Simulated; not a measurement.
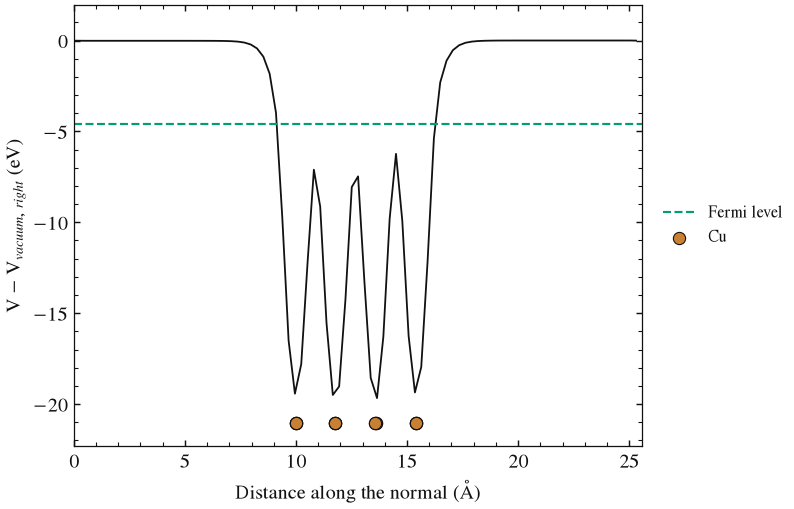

Plane-averaged electrostatic potential energy of an electron across the slab; circles at the bottom mark the heights of the atoms.

Input of the run:

```
crystal:
  lattice:
    - [5.0393684365, 0.0, 0.0]
    - [0.0, 5.0393684365, 0.0]
    - [0.0, 0.0, 25.5925573915]
  atoms:
    - { symbol: Cu, position: [0.25, 0.25, 0.3125908785] }
    - { symbol: Cu, position: [0.25, 0.75, 0.3125908785] }
    - { symbol: Cu, position: [0.75, 0.25, 0.3125908785] }
    - { symbol: Cu, position: [0.75, 0.75, 0.3125908785] }
    - { symbol: Cu, position: [0.5, 0.5, 0.3822082197] }
    - { symbol: Cu, position: [0.5, 0.0, 0.3822082197] }
    - { symbol: Cu, position: [0.0, 0.5, 0.3822082197] }
    - { symbol: Cu, position: [0.0, 0.0, 0.3822082197] }
    - { symbol: Cu, position: [0.7500066273, 0.7511075886, 0.4530366948] }
    - { symbol: Cu, position: [0.7500152819, 0.2512035456, 0.4518460228] }
    - { symbol: Cu, position: [0.2500062171, 0.7513588869, 0.4536553338] }
    - { symbol: Cu, position: [0.2500159314, 0.2514308718, 0.4524454608] }
    - { symbol: Cu, position: [-0.0025997349, 0.0010842265, 0.5243109419] }
    - { symbol: Cu, position: [-0.0022906598, 0.5038979936, 0.5244520168] }
    - { symbol: Cu, position: [0.5025675837, 0.0011699579, 0.5243131364] }
    - { symbol: Cu, position: [0.5024524164, 0.5039838163, 0.5244480933] }
basis:
  ecutwfc: 420
kpoints:
  mp_grid: { grid: [4, 4, 1] }
hamiltonian:
  xc: pbe
  dispersion: d3bj
scf:
  occupations: { method: gaussian, width: 0.1 }
output:
  forces: true
  eigenvalues: true
  write_density: true
  volumetric_format: npy
efield:
  axis: 3
  dipole_correction: true
  ramp_width: 0.04
```

Launched with:
```bash
dft run input.yaml --threads 8 --pin off --max-ram 20480MiB --backend cpu --events-out ev --progress --plain --runs-dir out
```

What is the work function?

Answer. The work function is 4.57 eV on the top face and 4.55 eV on the bottom face. The two vacuum levels nearly agree, so the slab has next to no dipole along its normal.

How thick are slab and vacuum?

Answer. The outermost atoms are 5.4 Å apart, which leaves 20.2 Å of vacuum in a cell 25.6 Å high.

The atoms aren't at rest in this cell (largest force 0.5 eV/Å), so the relaxed material can differ.
